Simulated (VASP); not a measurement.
# GW on CdS (Greenockite)

How does the gap of CdS (Greenockite) change from the starting functional to GW? The cell is of the wurtzite type, one of the forms listed for this formula. The start is a cell from a database of measured crystal structures.

Method: PBE; plane waves and PAW (Cd_GW, S_GW), in the first sound run; inputs show where later runs differ, in VASP 6.6.1.

**1. The starting structure**

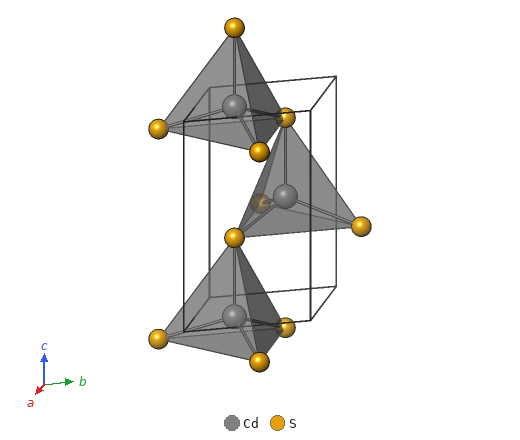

The starting structure, seen slightly off an axis (cadmium grey, sulfur orange). Some periodic images of atoms are drawn too.

**2. Ground state, k-mesh 3×3×2**

The orbitals come from a self-consistent PBE run with a tight EDIFF and a narrow smearing. KPOINTS_OPT adds the bands along a path, which shows whether the mesh holds the band edges.

File INCAR:

```
SYSTEM = CdS
PREC = Accurate
ENCUT = 300
EDIFF = 1E-08
NELM = 100
ISMEAR = 0
SIGMA = 0.01
LREAL = .FALSE.
ALGO = Normal
GGA = PE
NBANDS = 24
LORBIT = 11
LWAVE = .TRUE.
LCHARG = .FALSE.
KPAR = 2
```

File POSCAR:

```
CdS
1.0
    4.1370000000      0.0000000000      0.0000000000
   -2.0685000000      3.5827470955      0.0000000000
    0.0000000000      0.0000000000      6.7144000000
Cd S
2 2
Direct
    0.6666666667      0.3333333333      0.0000000000
    0.3333333333      0.6666666667      0.5000000000
    0.6666666667      0.3333333333      0.3750000000
    0.3333333333      0.6666666667      0.8750000000
```

File KPOINTS:

```
Automatic mesh
0
Gamma
3 3 2
0 0 0
```

File KPOINTS_OPT:

```
Line mode
12
Line-mode
Reciprocal
  0.00000000   0.00000000   0.00000000 GAMMA
  0.50000000   0.00000000   0.00000000 M

  0.50000000   0.00000000   0.00000000 M
  0.33333333   0.33333333   0.00000000 K

  0.33333333   0.33333333   0.00000000 K
  0.00000000   0.00000000   0.00000000 GAMMA

  0.00000000   0.00000000   0.00000000 GAMMA
  0.00000000   0.00000000   0.50000000 A

  0.00000000   0.00000000   0.50000000 A
  0.50000000   0.00000000   0.50000000 L

  0.50000000   0.00000000   0.50000000 L
  0.33333333   0.33333333   0.50000000 H

  0.33333333   0.33333333   0.50000000 H
  0.00000000   0.00000000   0.50000000 A

  0.50000000   0.00000000   0.50000000 L
  0.50000000   0.00000000   0.00000000 M

  0.33333333   0.33333333   0.00000000 K
  0.33333333   0.33333333   0.50000000 H
```

Potentials, in the order of the species: Cd_GW and S_GW (PBE family, release 64).

Command:

```
> mpirun -np 8 vasp_std
```

Log:

```text
[banner, memory and clock lines left out]
running    8 mpi-ranks, on    1 nodes
 distrk:  each k-point on    4 cores,    2 groups
 distr:  one band on    1 cores,    4 groups

 POSCAR found type information on POSCAR CdS
 POSCAR found :  2 types and       4 ions
|                                                                             |
|           W    W    AA    RRRRR   N    N  II  N    N   GGGG   !!!           |
|           W    W   A  A   R    R  NN   N  II  NN   N  G    G  !!!           |
|           W    W  A    A  R    R  N N  N  II  N N  N  G       !!!           |
|           W WW W  AAAAAA  RRRRR   N  N N  II  N  N N  G  GGG   !            |
|           WW  WW  A    A  R   R   N   NN  II  N   NN  G    G                |
|           W    W  A    A  R    R  N    N  II  N    N   GGGG   !!!           |
|                                                                             |
|     For optimal performance we recommend to set                             |
|       NCORE = 2 up to number-of-cores-per-socket                            |
|     NCORE specifies how many cores store one orbital (NPAR=cpu/NCORE).      |
|     This setting can greatly improve the performance of VASP for DFT.       |
|     The default, NCORE=1 might be grossly inefficient on modern             |
|     multi-core architectures or massively parallel machines. Do your        |
|     Unfortunately you need to use the default for GW and RPA                |
|     calculations (for HF NCORE is supported but not extensively tested      |
|     yet).                                                                   |
|                                                                             |

 LDA part: xc-table for (Slater+PW92), standard interpolation
 POSCAR, INCAR and KPOINTS ok, starting setup
 FFT: planning ... GRIDC
 FFT: planning ... GRID_SOFT
 FFT: planning ... GRID
 WAVECAR not read
 entering main loop
       N       E                     dE             d eps       ncg     rms          rms(c)
DAV:   1     0.190402276224E+03    0.19040E+03   -0.12949E+04   288   0.920E+02
DAV:   2    -0.189773096122E+01   -0.19230E+03   -0.18795E+03   432   0.339E+02
DAV:   3    -0.127335128641E+02   -0.10836E+02   -0.10767E+02   400   0.740E+01
DAV:   4    -0.133141020782E+02   -0.58059E+00   -0.58040E+00   512   0.180E+01
DAV:   5    -0.133331152954E+02   -0.19013E-01   -0.19011E-01   440   0.266E+00    0.103E+01
DAV:   6    -0.122028107899E+02    0.11303E+01   -0.20533E+00   376   0.150E+01    0.822E+00
DAV:   7    -0.121761018228E+02    0.26709E-01   -0.10875E+00   360   0.599E+00    0.272E+00
DAV:   8    -0.121686929513E+02    0.74089E-02   -0.11258E-01   400   0.309E+00    0.586E-01
DAV:   9    -0.121679471338E+02    0.74582E-03   -0.19124E-02   392   0.167E+00    0.821E-02
DAV:  10    -0.121680266500E+02   -0.79516E-04   -0.19258E-03   448   0.481E-01    0.379E-02
DAV:  11    -0.121681731722E+02   -0.14652E-03   -0.36052E-04   416   0.135E-01    0.107E-02
DAV:  12    -0.121681761707E+02   -0.29985E-05   -0.57361E-05   456   0.711E-02    0.951E-03
DAV:  13    -0.121681750761E+02    0.10946E-05   -0.18403E-05   368   0.435E-02    0.153E-03
DAV:  14    -0.121681752454E+02   -0.16930E-06   -0.19801E-06   440   0.900E-03    0.117E-03
DAV:  15    -0.121681752200E+02    0.25444E-07   -0.35589E-07   424   0.475E-03    0.259E-04
DAV:  16    -0.121681752197E+02    0.32196E-09   -0.30041E-08   376   0.138E-03
   1 F= -.12168175E+02 E0= -.12168175E+02  d E =-.529401E-14
 Start KPOINTS_OPT (optional k-point list driver)
k-point batch [1-6\108]
       N       E                     dE             ncg
DAV:   1     0.473490358079E+03   -0.60827E+03      304
DAV:   2    -0.632021793415E+03   -0.11055E+04      424
DAV:   3    -0.693997932399E+03   -0.61976E+02      464
DAV:   4    -0.696040080908E+03   -0.20421E+01      472
DAV:   5    -0.696142111146E+03   -0.10203E+00      464
DAV:   6    -0.696152201154E+03   -0.10090E-01      520
DAV:   7    -0.696152314373E+03   -0.11322E-03      448
DAV:   8    -0.696152320342E+03   -0.59695E-05      504
DAV:   9    -0.696152320767E+03   -0.42455E-06      488
DAV:  10    -0.696152320814E+03   -0.47640E-07      368
DAV:  11    -0.696152320816E+03   -0.10891E-08      288
[...]
k-point batch [103-108\108]
       N       E                     dE             ncg
DAV:   1     0.310712079715E+03   -0.49923E+04      320
DAV:   2    -0.698364542719E+03   -0.10091E+04      368
DAV:   3    -0.761199826097E+03   -0.62835E+02      488
DAV:   4    -0.762853281581E+03   -0.16535E+01      464
DAV:   5    -0.762958009901E+03   -0.10473E+00      488
DAV:   6    -0.762964160166E+03   -0.61503E-02      480
DAV:   7    -0.762964488117E+03   -0.32795E-03      480
DAV:   8    -0.762964491102E+03   -0.29845E-05      456
DAV:   9    -0.762964491258E+03   -0.15602E-06      464
DAV:  10    -0.762964491263E+03   -0.57604E-08      272
 writing wavefunctions
```

Elapsed: 7.8 s, on 8 MPI ranks of Intel Xeon 6975P-C (Granite Rapids), shared host; peak memory 1.1 GiB.

Lines that name or quote the potential files are left out of all logs, and their timing lines are given in words.

From OUTCAR (step 2):

```text
ion  position               nearest neighbor table
   1  0.667  0.333  0.000-   3 2.52   4 2.53   4 2.53   4 2.53
   2  0.333  0.667  0.500-   4 2.52   3 2.53   3 2.53   3 2.53
   3  0.667  0.333  0.375-   1 2.52   2 2.53   2 2.53   2 2.53
   4  0.333  0.667  0.875-   2 2.52   1 2.53   1 2.53   1 2.53

  LATTYP: Found a hexagonal cell.
 ALAT       =     4.1370000000
 C/A-ratio  =     1.6230118443

 Subroutine GETGRP returns: Found 12 space group operations
 (whereof  6 operations were pure point group operations)

The static configuration has the point symmetry C_3v.
 The point group associated with its full space group is C_6v.

 Found      6 irreducible k-points:

   k-points           NKPTS =      6   k-points in BZ     NKDIM =      6   number of bands    NBANDS=     24

   dimension x,y,z NGX =    24 NGY =   24 NGZ =   40
   dimension x,y,z NGXF=    48 NGYF=   48 NGZF=   80

   ENCUT  =  300.0 eV  22.05 Ry    4.70 a.u.   5.84  5.84  9.48*2*pi/ulx,y,z

   NELECT =      36.0000    total number of electrons

 k-points in reciprocal lattice and weights: Automatic mesh
   0.00000000  0.00000000  0.00000000       0.056
   0.33333333  0.00000000  0.00000000       0.333
   0.33333333  0.33333333  0.00000000       0.111
   0.00000000  0.00000000  0.50000000       0.056
   0.33333333  0.00000000  0.50000000       0.333
   0.33333333  0.33333333  0.50000000       0.111

 average (electrostatic) potential at core
       1 -68.6034       2 -68.6034       3 -91.0592       4 -91.0592

 E-fermi :   2.7166

 k-point     1 :       0.0000    0.0000    0.0000
  band No.  band energies     occupation
    ...
     14       1.8924      2.00000
     15       1.8924      2.00000
     16       2.6161      2.00000
     17       2.6661      2.00000
     18       2.6661      2.00000
     19       3.8549      0.00000
     20       5.4325      0.00000
     21       9.0999      0.00000
     22       9.0999      0.00000
     23       9.4309      0.00000
    ...

 k-point     2 :       0.3333    0.0000    0.0000
  band No.  band energies     occupation
    ...
     14      -0.3064      2.00000
     15       0.1256      2.00000
     16       1.0275      2.00000
     17       1.8268      2.00000
     18       2.1068      2.00000
     19       6.0845      0.00000
     20       6.6426      0.00000
     21       8.0113      0.00000
     22       8.8611      0.00000
     23       9.6931      0.00000
    ...

 k-point     3 :       0.3333    0.3333    0.0000
  band No.  band energies     occupation
    ...
     14      -1.0294      2.00000
     15      -0.4376      2.00000
     16       0.7947      2.00000
     17       0.7947      2.00000
     18       1.0415      2.00000
     19       7.2779      0.00000
     20       7.7482      0.00000
     21       7.7482      0.00000
     22       9.8233      0.00000
     23      10.0698      0.00000
    ...

  Total        1.7367448      1.7367448      1.6152359      0.0000000      0.0000000      0.0000000
  in kB       27.9600351     27.9600351     26.0038499      0.0000000      0.0000000      0.0000000
  external PRESSURE =      27.3079734 kB  Pullay stress =       0.0000000 kB

  energy-cutoff  :      300.00
  volume of cell :       99.52
      direct lattice vectors                 reciprocal lattice vectors
     4.137000000  0.000000000  0.000000000     0.241721054  0.139557716  0.000000000
    -2.068500000  3.582747095  0.000000000     0.000000000  0.279115431  0.000000000
     0.000000000  0.000000000  6.714400000     0.000000000  0.000000000  0.148933635

 POSITION                                       TOTAL-FORCE (eV/Angst)
 -----------------------------------------------------------------------------------
      2.06850      1.19425      0.00000         0.000000     -0.000000     -0.021690
     -0.00000      2.38850      3.35720        -0.000000     -0.000000     -0.021690
      2.06850      1.19425      2.51790        -0.000000      0.000000      0.021690
     -0.00000      2.38850      5.87510         0.000000      0.000000      0.021690
 -----------------------------------------------------------------------------------
    total drift:                               -0.000000     -0.000000      0.000173

  FREE ENERGIE OF THE ION-ELECTRON SYSTEM (eV)
  ---------------------------------------------------
  free  energy   TOTEN  =       -12.1681752197 eV

  energy  without entropy=      -12.1681752197  energy(sigma->0) =      -12.16817522

 total charge
# of ion       s       p       d       f       tot
--------------------------------------------------
    1        0.486   0.423   9.706   0.024  10.640
    2        0.486   0.423   9.706   0.024  10.640
    3        1.308   2.389   0.024   0.000   3.721
    4        1.308   2.389   0.024   0.000   3.721
--------------------------------------------------
tot          3.588   5.625  19.460   0.049  28.721

[... 3 further parts left out ...]
```

Numbers from this step:

* free energy (TOTEN): -12.17 eV
* Fermi energy: 2.717 eV
* pressure: 2.731 GPa
* least gap on mesh and path: 1.189 eV
* least direct gap on mesh and path: 1.189 eV

The highest empty bands on the path are converged less tightly, to about 0.1 eV. The electronic bands at the labelled points (eV, zero at the valence-band top; v1 is the highest filled band, c1 the lowest empty one):

| point | v4 | v3 | v2 | v1 | c1 | c2 | c3 | c4 |
| --- | --- | --- | --- | --- | --- | --- | --- | --- |
| Γ | -0.77 | -0.05 | 0.00 | 0.00 | 1.19 | 2.77 | 6.43 | 6.43 |
| M | -2.67 | -1.89 | -1.32 | -0.74 | 3.70 | 3.86 | 5.09 | 6.39 |
| K | -3.10 | -1.87 | -1.87 | -1.62 | 4.61 | 5.08 | 5.08 | 7.16 |
| Γ | -0.77 | -0.05 | 0.00 | 0.00 | 1.19 | 2.77 | 6.43 | 6.43 |
| A | -0.40 | -0.40 | -0.40 | -0.40 | 2.83 | 2.83 | 6.16 | 6.16 |
| L | -1.35 | -1.35 | -1.34 | -1.34 | 3.46 | 3.46 | 5.37 | 5.37 |
| H | -2.43 | -2.43 | -1.13 | -1.13 | 4.38 | 4.38 | 6.08 | 6.08 |
| A | -0.40 | -0.40 | -0.40 | -0.40 | 2.83 | 2.83 | 6.16 | 6.16 |
| jump to L | -1.35 | -1.35 | -1.34 | -1.34 | 3.46 | 3.46 | 5.37 | 5.37 |
| M | -2.67 | -1.89 | -1.32 | -0.74 | 3.70 | 3.86 | 5.09 | 6.39 |
| jump to K | -3.10 | -1.87 | -1.87 | -1.62 | 4.61 | 5.08 | 5.08 | 7.16 |
| H | -2.43 | -2.43 | -1.13 | -1.13 | 4.38 | 4.38 | 6.08 | 6.08 |

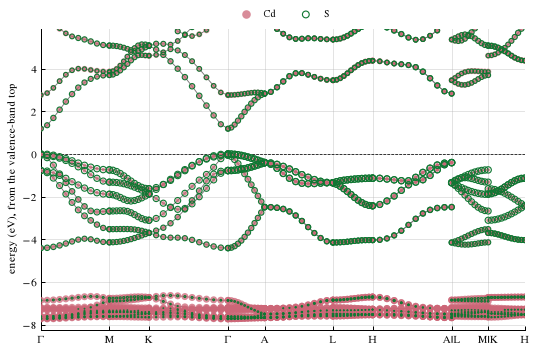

Electronic bands along the path; dots are coloured as in the legend, and their area grows with the weight.

The cell has a gap of 1.19 eV on mesh and path and a pressure of +2.7 GPa, which holds the misfit of the given cell and coordinates with this functional, and any error of cutoff, mesh and data sets. Spin-orbit coupling is left out, which can shift or reorder these edges.

**3. Empty bands, k-mesh 3×3×2**

ALGO = Exact makes the empty bands from the converged ground state in one step. LOPTICS writes the k-derivatives of the orbitals (WAVEDER), which give the long-wavelength limit of the screening.

File INCAR:

```
SYSTEM = CdS
PREC = Accurate
ENCUT = 300
ISMEAR = 0
SIGMA = 0.01
LREAL = .FALSE.
GGA = PE
NBANDS = 232
ALGO = Exact
NELM = 1
LWAVE = .TRUE.
LCHARG = .FALSE.
LOPTICS = .TRUE.
NEDOS = 1000
CSHIFT = 0.1
```

POSCAR is that of step 2.

KPOINTS is that of step 2.

Command:

```
> mpirun -np 8 vasp_std
```

Log:

```text
[banner, memory and clock lines left out]
running    8 mpi-ranks, on    1 nodes
 distrk:  each k-point on    8 cores,    1 groups
 distr:  one band on    1 cores,    8 groups

 POSCAR found type information on POSCAR CdS
 POSCAR found :  2 types and       4 ions
 [... a notice as in an earlier step ...]

 LDA part: xc-table for (Slater+PW92), standard interpolation
 found WAVECAR, reading the header
  number of bands has changed, file:    24 present:   232
  trying to continue reading WAVECAR, but it might fail
 POSCAR, INCAR and KPOINTS ok, starting setup
 FFT: planning ... GRIDC
 FFT: planning ... GRID_SOFT
 FFT: planning ... GRID
 reading WAVECAR
 random initialization beyond band           24
 the WAVECAR file was read successfully
 initial charge from wavefunction
 entering main loop
       N       E                     dE             d eps       ncg     rms          rms(c)
DIA:   1    -0.121681752050E+02   -0.12168E+02    0.00000E+00     0   0.000E+00
   1 F= -.12168175E+02 E0= -.12168175E+02  d E =-.359048E-37
 writing wavefunctions
 optical routines
 imaginary and real dielectric function
 recalculating local potential from charge density
 direction            1
 direction            2
 direction            3
```

It took 3.8 s on 8 MPI ranks; peak memory 1.2 GiB; 21 s of CPU time.

OUTCAR, selected parts (step 3):

```text
 Found      6 irreducible k-points:

   k-points           NKPTS =      6   k-points in BZ     NKDIM =      6   number of bands    NBANDS=    232

   NELECT =      36.0000    total number of electrons

 E-fermi :   2.7549

 k-point     1 :       0.0000    0.0000    0.0000
  band No.  band energies     occupation
    ...
     14       1.8925      2.00000
     15       1.8925      2.00000
     16       2.6161      2.00000
     17       2.6661      2.00000
     18       2.6661      2.00000
     19       3.8549      0.00000
     20       5.4325      0.00000
     21       9.0999      0.00000
     22       9.0999      0.00000
     23       9.4309      0.00000
    ...

 k-point     3 :       0.3333    0.3333    0.0000
  band No.  band energies     occupation
    ...
     14      -1.0294      2.00000
     15      -0.4376      2.00000
     16       0.7947      2.00000
     17       0.7947      2.00000
     18       1.0416      2.00000
     19       7.2779      0.00000
     20       7.7482      0.00000
     21       7.7482      0.00000
     22       9.8233      0.00000
     23      10.0698      0.00000
    ...

  Total        1.7388786      1.7388786      1.6174291      0.0000000      0.0000000      0.0000000
  in kB       27.9943865     27.9943865     26.0391584      0.0000000      0.0000000      0.0000000
  external PRESSURE =      27.3426438 kB  Pullay stress =       0.0000000 kB

 POSITION                                       TOTAL-FORCE (eV/Angst)
 -----------------------------------------------------------------------------------
      2.06850      1.19425      0.00000        -0.000000      0.000000     -0.021703
     -0.00000      2.38850      3.35720         0.000000      0.000000     -0.021703
      2.06850      1.19425      2.51790         0.000000      0.000000      0.021703
     -0.00000      2.38850      5.87510        -0.000000     -0.000000      0.021703
 -----------------------------------------------------------------------------------
    total drift:                               -0.000000     -0.000000      0.000137

  FREE ENERGIE OF THE ION-ELECTRON SYSTEM (eV)
  ---------------------------------------------------
  free  energy   TOTEN  =       -12.1681752050 eV

  energy  without entropy=      -12.1681752050  energy(sigma->0) =      -12.16817521

 plasma frequency squared (from intraband transitions) (eV^2)
  --------------------------------------------------------------------------------------
       0.000      -0.000      -0.000
       0.000       0.000       0.000
       0.000       0.000       0.000

[... 11 parts as in an earlier step ...]

[... 2 further parts left out ...]
```

WAVECAR now holds 232 bands for 36 electrons. Its independent-particle dielectric tensor has xx, yy, zz = 14.1, 14.1, 12.5 on this mesh, which isn't tested for convergence in mesh or bands and lacks local fields.

(Part 1 of 3 ends here.)

[Lines on the potential files, build, host, timing and source positions are cut from VASP's logs without a mark.]

[Logs are printed without paths, hosts, clocks, repeated set-up lines and the standing remarks that a program may print on its own settings, such as how far it seeks lower states.]

[Hosts, paths, dates, database ids (printed as entryN), source tags and the programs' standing remarks are cut or masked in the printed files.]

[Pressures printed for these runs are not shown converged in the cutoff: they can be off by several GPa and have the wrong sign.]

[In band tables of VASP the shares of atoms and orbitals are scaled to a sum of 1 inside the atoms' spheres.]
